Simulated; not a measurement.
# The complex Ca_Al-Bi_N in AlN (P6_3mc) at charge +1, part 2 of 2

How does the lattice of AlN (P6_3mc) respond to Ca_Al-Bi_N at charge +1, and which states lie at the filling edge? The model is a cell of 72 host atoms with 1 Al and 1 N taken out and 1 Ca and 1 Bi put in.

Plane-wave PAW DFT, r2SCAN; relaxation and single points of a defect supercell at fixed charge in a uniform background.

So far: Set-up; Geometry, r2SCAN.

### Step 2. Geometry, r2SCAN (continued)

Level of this step: plane-wave PAW DFT, r2SCAN; relaxation of all atoms of a defect supercell at fixed charge in a uniform background; PAW set soft_1.

The steps of the relaxation:

```tsv
step	energy less that of the first step (eV)	largest force component (eV/Å)
1	0.0000	22.6083
2	-12.7654	11.1347
3	-21.1010	5.3274
4	-24.3099	2.4536
5	-25.2179	0.9613
6	-25.6647	0.5013
7	-26.0033	0.3929
8	-26.1010	0.3788
9	-26.1299	0.1066
10	-26.1340	0.0417
11	-26.1353	0.0399
12	-26.1362	0.0296
13	-26.1365	0.0212
14	-26.1367	0.0082
```

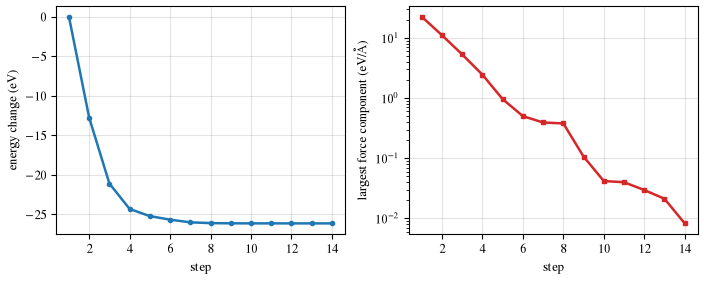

Energy and largest force along the relaxation.

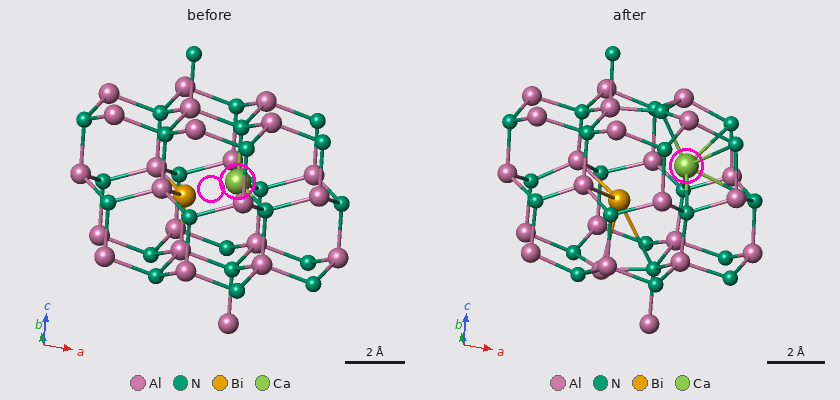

Before and after: the atoms that start within 5 Å of the centre. Ca34, which moves most, is ringed if it is among them. A ring with no atom in it marks the empty centre.

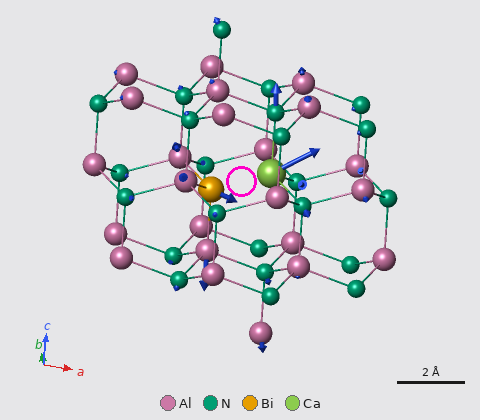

Displacements in the relaxation from the typed sites near the centre, exaggerated, the mean shift taken out; the longest in the cell stands for 1.16 Å. A ring marks the centre wherever it is empty.

The atoms that moved most (Å, from the sites as typed, ahead of the random displacement, the mean shift of all atoms taken out):

```tsv
atom	dx	dy	dz	length
Ca34	0.841	0.546	0.581	1.159
Al9	0.007	-0.023	-0.879	0.880
N40	-0.024	-0.009	0.638	0.639
Bi11	0.406	0.240	-0.203	0.514
N43	0.025	0.315	-0.137	0.344
Al10	-0.193	0.186	0.164	0.314
Al38	0.046	0.026	-0.293	0.298
Al2	0.054	-0.238	0.127	0.275
```

The largest force component ends at 0.0082 eV/Å, within the tolerance of 0.02 eV/Å. The energy fell by 26.14 eV, counted from the randomly displaced start.

Neighbours of the ideal centre at the end:

```tsv
atom	distance (Å)
Bi11	0.653
Ca34	2.093
N35	2.598
Al2	2.614
Al10	2.644
N43	2.717
N40	2.966
Al13	3.044
N36	3.104
```

### Step 3. Single point

The relaxed structure is kept and the sampling changed to a 2×2×2 shifted mesh. This run also reports how far each state near the gap is spread, and the spin density at the nuclei.

The sampling is now a 2×2×2 shifted mesh.

qp1_M2.point/input.yaml reads:

```yaml
crystal:
  checkpoint: "../qp1_M2.relax.run"
  host: checkpoint
total_charge: 1
basis:
  ecutwfc: 500
  xc_grid: 2
hamiltonian:
  xc: r2scan
  pseudopotentials: { kind: paw, paw: { folder: soft_1 } }
kpoints:
  mp_grid: { grid: [2, 2, 2], shift: [0.5, 0.5, 0.5] }
magnetization:
  spin_polarized: true
  initial_magnetization: 2
  spin_locking: { lock_magnetization: hard }
scf:
  occupations: { method: fermi_dirac, width: 0.01 }
  max_iter: 60
output:
  forces: true
  eigenvalues: true
  charged_corrections:
    epsilon: [4.49, 4.49, 4.72]
    static_epsilon: [8.15, 8.15, 9.65]
    defect_position: [0.333333, 0.5, 0.47]
  eigenstates: { localisation: true }
  populations: true
  efg: {}
  band_densities: [{ bands: [v1, v1] }, { bands: [c1, c1] }]
  write_density: true
  write_potential: true
  volumetric_format: npy
  elf: true
checkpoint:
  read: "../qp1_M2.relax.run"
  write: "../qp1_M2.point.run"
  compress: false
  write_wavefunctions: false
  write_every: 100000
```

Run with:

```
> dft run input.yaml --threads 4 --pin off --max-ram 7536MiB --backend cpu --events-out ev --progress --plain --runs-dir out
```

Numbers of over 12 decimals in the logs are rounded to 6 here.

What it wrote:

```text
[...]
crystal.checkpoint: the structure is that of <dir>, a `relax` run, at its step 14: its result, under r2scan at a charge of 1 e; 72 atoms read, 0 with a starting moment; crystal.structure_sha256 for this input is
Bi: output.efg is read without spin–orbit coupling, which moves field gradients at and beside such atoms by some per cent and up to a factor of two; PAW files take it under magnetization.noncollinear and magnetization.spin_orbit
[...]
Crystal: 72 atoms, lattice volume = 748.907 Å³
Basis set: ecut = 500 eV, 18913 PW (Γ), exchange–correlation on 144×144×150 points (8 copies of the dense FFT grid, shifted against one another)
Bands: 225, of which v1, the nominal top of the filled ones, is band 152 counted from 1 (151 counted from 0)
Symmetry: 1 space group operations
[...]
k-points: 4 of 8 (time reversal used)
[...]
Stability of the state it starts from, as read at its close in the collinear treatment: not read, because the mixer in use, unlike msr1, does not test its closes by its own steps (another_mixer); its run was given moments
Starting moments: Σ|m| = 2 μB on 72 of 72 sites; this step starts from the density that it was given
[...]
SCF iter  13: F=-46730.836369 eV  HF=-46730.836369 eV  |F-HF|=1.32e-9  |Δ(HF+E_count)|=   1.61e-8  Δρ=7.05e-7 (↑6.50e-7 ↓7.05e-7)  dr2=8.90e-9  dr2_τ=8.36e-11  dr2_m=1.71e-10  M=2.000 μB ∫|m|=2.197 μB  ethr=1.23e-11  ⟨swp⟩=7.0  Hψ=8347  notcnv=0
SCF 1 converged in 13 iterations: F = -46730.836369 eV  dr2 = 8.90e-9
[...]
this state was not tested for a lower state beside it, because the mixer in use, unlike msr1, does not test its closes by its own steps (another_mixer; see scf.mixing.algorithm and scf.lower_state_search)
SCF converged after 13 iterations
Magnetization: 2.0000 μB (153.0000 up, 151.0000 down)
Absolute magnetization: 2.2139 μB (∫|ρ↑−ρ↓|, with the PAW one-centre terms)
[...]
Per-site moments (μB) at R_I (Å): [(-6.728159774881481e-5, 0.772823), (0.00867245, 0.753086), (0.00531328, 0.754239), [... 69 left out ...]
Free energy (F): -46730.836369 eV
[...]
Internal energy: -46730.836369 eV  (E = F + TS)
E sigma→0 (E₀):  -46730.836369 eV
Fermi energy:    9.678588 (↑ 11.073946, ↓ 9.678588) eV
[...]
--- Forces (eV/Å), atoms counted from 1 ---
  atom   1  Al     0.02615729     0.01630067    -0.03260414
  atom   2  Al     0.12295144    -0.06206473     0.03820055
  [... 6 atoms left out ...]
  atom   9  Al     0.08600911    -0.04889272     0.06105469
  atom  10  Al     0.14444358    -0.05301181    -0.04517095
  atom  11  Bi    -0.13663544    -0.06012916    -0.02480600
  [... 1 atom left out ...]
  atom  13  Al    -0.00566110     0.05191478    -0.02599317
  [... 20 atoms left out ...]
  atom  34  Ca     0.06989055    -0.09078073     0.04742118
  atom  35  N      0.19152091     0.01688678     0.06669995
  atom  36  N     -0.06423049     0.09295629    -0.05802018
  [... 3 atoms left out ...]
  atom  40  N     -0.02286655     0.01495768     0.07715613
  [... 2 atoms left out ...]
  atom  43  N     -0.05560425    -0.07660591    -0.03226799
  [... 29 atoms left out ...]
  max |Σ_I F_I| component: 2.89e-2 eV/Å
--- PAW observables at the nuclei: V_zz in 10²¹ V/m², potentials from the cell's mean, atoms counted from 1 ---
  [... 2 lines on atoms farther from the defect left out ...]
  atom   2  Al V_zz =    +2.894842   η = 0.5200   by run symmetry: allowed
            electrostatic potential = -1231.838467 V   contact ρ = 10109.518749 e/Å³   contact ρ_s (e/Å³): all electrons +0.172291, valence +0.152436
  [... 12 lines on atoms farther from the defect left out ...]
  atom   9  Al V_zz =    +3.679776   η = 0.1049   by run symmetry: allowed
[...]
atom  10  Al V_zz =    +3.501088   η = 0.3391   by run symmetry: allowed
[...]
atom  11  Bi V_zz =  -128.460618   η = 0.1436   by run symmetry: allowed
[...]
atom  13  Al V_zz =    +2.799732   η = 0.6334   by run symmetry: allowed
[...]
atom  34  Ca V_zz =    +6.456189   η = 0.6175   by run symmetry: allowed
[...]
atom  35  N  V_zz =    -2.089193   η = 0.4886   by run symmetry: allowed
[...]
atom  36  N  V_zz =    +1.184206   η = 0.9485   by run symmetry: allowed
[...]
atom  40  N  V_zz =    -2.000071   η = 0.3255   by run symmetry: allowed
[...]
atom  43  N  V_zz =    -2.227960   η = 0.2470   by run symmetry: allowed
[...]
F Makov-Payne    = n/a  (the rows are of the electrons' constant alone; dft place-levels tells what screens the charge)
[...]
--- Band table (eV; the first three rows and the last of 8) ---
[...]
[... further k-points left out ...]
--- Löwdin populations: 72 sites ---
  site symbol       q [e]    m [muB]
     0     Al      1.8403    -0.0007
     1     Al      2.0489     0.0523
  [... 6 atoms left out ...]
     8     Al      1.9522     0.0112
     9     Al      2.0430     0.0710
    10     Bi     14.8524     1.0235
  [... 1 atom left out ...]
    12     Al      1.8651     0.0006
  [... 20 atoms left out ...]
    33     Ca      8.1227     0.0087
    34      N      6.1474     0.1351
    35      N      6.0053     0.2073
  [... 3 atoms left out ...]
    39      N      6.1434     0.0282
  [... 2 atoms left out ...]
    42      N      6.1800     0.0637
  [... 29 atoms left out ...]
  spilling = 0.009212 (of n_electrons = 304.000000)
--- Band densities, each state counted as filled ---
  window                                       electrons  max residual (eV)  cut levels
  bands: [v1, v1]                    1.000000 + 1.000000             1.7e-4           0
  bands: [c1, c1]                    1.000000 + 1.000000             1.3e-4           0
```

It took 4.3 min on 4 threads of Arm Neoverse V1, shared host; peak memory 4.8 GiB; 17 min of CPU time.

Reading the cycles: dr2 is the Hartree energy of the density residual (eV), the measure of convergence; HF is the Harris–Foulkes estimate of the energy, which meets the free energy F at convergence.

Under r2SCAN at a 2×2×2 shifted mesh the largest force component on this structure is 0.19 eV/Å, so it isn't at rest in these settings.

States next to the filling edge at the first k-point, on the run's own zero (eigenstates.tsv). The participation number counts the atoms that a state is spread over, of 72; bands count from 0.

```tsv
spin	band	energy (eV)	occupation	participation	largest share on	share
down	145	7.180	1.00	34.3	N43	0.08
down	146	7.258	1.00	25.0	N35	0.12
down	147	7.391	1.00	12.5	N40	0.23
down	148	7.565	1.00	9.5	N35	0.28
down	149	7.887	1.00	6.6	N43	0.34
down	150	9.301	1.00	6.3	Bi11	0.35
down	151	9.866	0.00	6.4	Bi11	0.34
down	152	10.158	0.00	5.5	Bi11	0.38
down	153	13.063	0.00	28.2	Al10	0.09
down	154	13.222	0.00	23.9	Ca34	0.16
down	155	13.384	0.00	42.6	Ca34	0.06
up	147	7.316	1.00	21.4	N40	0.13
up	148	7.438	1.00	13.3	N35	0.20
up	149	7.734	1.00	6.9	N43	0.35
up	150	8.774	1.00	7.1	Bi11	0.33
up	151	8.875	1.00	6.4	Bi11	0.34
up	152	9.109	1.00	6.6	Bi11	0.31
up	153	13.044	0.00	28.2	Al10	0.09
up	154	13.173	0.00	23.3	Ca34	0.17
up	155	13.345	0.00	41.0	Ca34	0.09
up	156	13.430	0.00	46.7	Ca34	0.06
up	157	13.522	0.00	51.2	Ca34	0.07
```

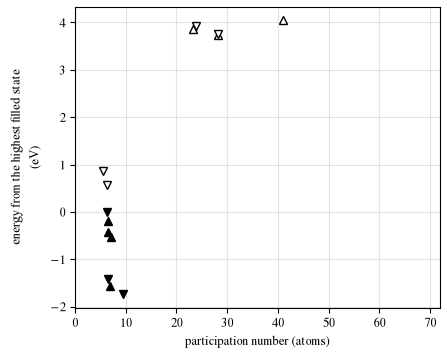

States next to the filling edge at the first k-point: energy against spread. Filled marks are occupied, open marks empty; triangles up and down are the spins.

Under r2SCAN at the first k-point of a 2×2×2 shifted mesh, the highest filled state is spin down, spread over 6 of 72 atoms, and the lowest empty one, 0.57 eV above it, is spin down, spread over 6 of 72 atoms.

Löwdin populations of the atoms near the centre, and their excess over far atoms of the same element, which can also hold differences between inequivalent host sites (the log counts sites from 0):

```tsv
atom	distance from the centre (Å)	electrons	excess
Bi11	0.65	14.852	-
Ca34	2.09	8.123	-
N35	2.60	6.147	0.078
Al2	2.61	2.049	0.198
Al10	2.64	2.043	0.192
N43	2.72	6.180	0.111
N40	2.97	6.143	0.075
Al13	3.04	1.865	0.015
```

The largest moments in the atoms' spheres: Bi11 0.30, N36 0.16, N35 0.10, N12 0.06, N43 0.05, N59 0.04 μB.

Isotropic hyperfine couplings from the contact spin densities (Fermi contact term with core polarisation, no dipolar part), the largest:

```tsv
atom	isotope	distance from the centre (Å)	contact spin density (e/Å³)	A (MHz)
Bi11	209Bi	0.65	16.7	902.9
Al10	27Al	2.64	0.388	33.5
Al9	27Al	3.20	-0.176	-15.2
Al2	27Al	2.61	0.172	14.9
Al58	27Al	4.00	0.153	13.2
N36	14N	3.10	0.524	12.5
N35	14N	2.60	0.464	11.1
N12	14N	3.76	0.304	7.3
Al38	27Al	5.06	0.0804	6.9
Al14	27Al	5.38	0.0766	6.6
```

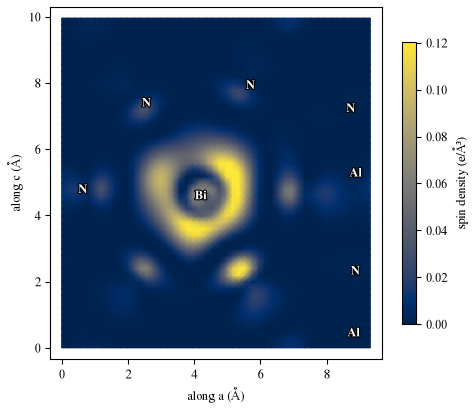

Spin density in the ac plane at fractional y = 0.500, through the centre, with atoms of Bi and N and Al within 0.45 Å of it.

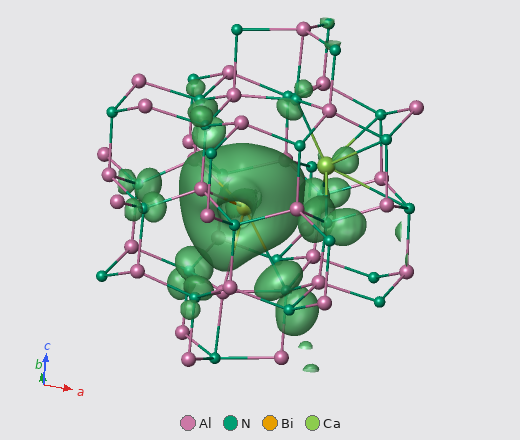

Surface of spin density = 0.02 e/Å³, which holds about 70 % of the integral of its size. Atoms within 5.5 Å of the centre are drawn.

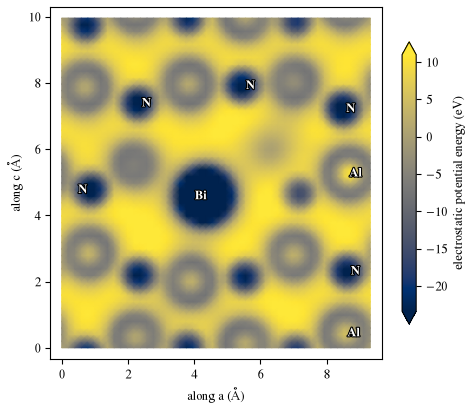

Electrostatic potential energy in the ac plane at fractional y = 0.500, through the centre, with atoms of Bi and N and Al within 0.45 Å of it. With pseudopotentials it is smooth inside the atoms' cores, unlike the true potential.

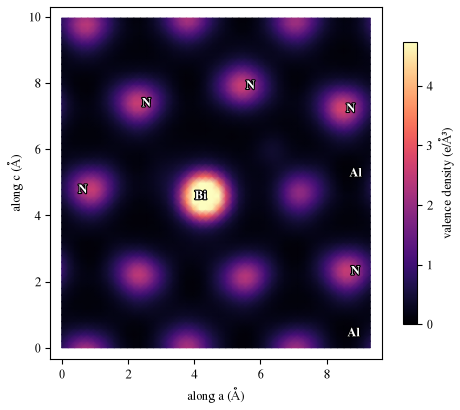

Valence density in the ac plane at fractional y = 0.500, through the centre, with atoms of Bi and N and Al within 0.45 Å of it. It is the smooth field of the valence electrons, not physical close to the nuclei.

From the caveats of place-levels on the r2SCAN run of this state at a 2×2×2 shifted mesh, each cut to its opening words:

- charge +1 (2 μB): it parts from the run at its places by a charge that spreads by about 1.9 Å along one vector (1.7 Å or more is wide), by its potential at epsilon [4.49, 4.49, [...]
- charge +1 (2 μB): the far atoms show a dipole or second moment of the defect's charge, for which the correction takes or leaves out 0.194 eV: further moments aren't read, and [...]
- charge +1 (2 μB): flagged: stability check not made

### Step 4. Results

| Property | Result |
| --- | --- |
| charge | +1 |
| total moment | 2.00 μB, locked in the input |
| energy gained in the first finished relaxation of this state as set up | 26.14 eV, from the randomly displaced start |
| largest displacement from the ideal sites | 1.16 Å |
| atoms nearest to the centre | Bi 0.65, Ca 2.09, N 2.60, Al 2.61, Al 2.64, N 2.72 Å |
| correction by place-levels, image charge and alignment (r2SCAN) | 0.84 eV |
| highest filled state at the first k-point | spin down, spread over 6 of 72 atoms |
| lowest empty state at the first k-point | 0.57 eV above it, spin down, spread over 6 of 72 atoms |

In words: At charge +1 the cell relaxes by 26.14 eV from its start (a figure that depends in part on that start) in its first finished relaxation; after the last one (r2SCAN) atoms stand up to 1.16 Å from the ideal sites; at the first k-point the highest filled state is spread over 6 of 72 atoms and the lowest empty one lies 0.57 eV above it. place-levels (r2SCAN) holds charge +1 at 2 μB (lowest) and 0 μB (0.09 eV over the lowest), and puts (+1/0) at 1.70 eV above the valence top, with a gap of 4.88 eV. The energy fell by 26.137 eV from the randomly displaced start; against the sites as typed, Ca34 ends farthest off, by 1.16 Å, once the mean shift is taken out. Against a neutral run at the same places, place-levels reads the difference in charge as wide (1.92 Å where it is widest against the cell, wide from 1.72 Å); the carrier so read can be that of either run. What this leaves open: r2SCAN makes the gap too small and tends to spread out bound carriers; spin–orbit coupling, which can matter with heavy atoms, is left out; force components of up to 0.19 eV/Å remain in a run at the final settings.

[Logs are printed without paths, hosts, clocks, repeated set-up lines and the standing remarks that a program may print on its own settings, such as how far it seeks lower states.]

[Hosts, paths, dates, database ids (printed as entryN), source tags and the programs' standing remarks are cut or masked in the printed files.]

[A defect's name tells the site on which it was built; relaxed atoms can leave that site.]

[For some hosts the program warned that the k-mesh of the response run may be too coarse for force constants and the static dielectric constant; such warnings are not shown here.]
